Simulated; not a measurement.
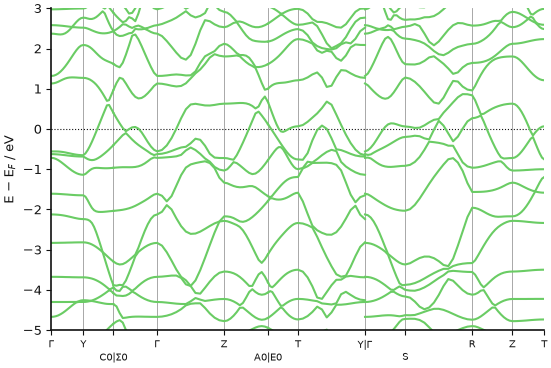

Band structure of Zr$_{3}$ZnN$_{2}$, space group Amm2, 6 atoms in the cell. DFT PBE, scalar-relativistic, plane waves, PAW, no spin polarisation, 12×8×8 k mesh. Energies are counted from the Fermi level.

A metal: 2 bands cross the Fermi level along this path. The last band that the electron count would fill rises to 0.43 eV above the Fermi level between Z and A0, leaving holes there, and the next band dips to 0.65 eV below it at Y, holding electrons: an overlap of 1.08 eV. Bands cross the Fermi level on Y–C0, Σ0–Γ, Γ–Z, Z–A0, E0–T, T–Y, Γ–S, S–R, R–Z and Z–T, and not on Γ–Y. At S the nearest levels lie 0.20 eV below and 0.06 eV above the Fermi level.

The structure is an invented one, so it need not be a known or stable phase.

Time and hardware: the PBE single point behind this (6 atoms in its input) took 2.4 min of wall time on one thread of Intel Xeon 6975P-C (Granite Rapids), with a peak memory of 1 GiB. The host was shared with other jobs. The program was a development build.
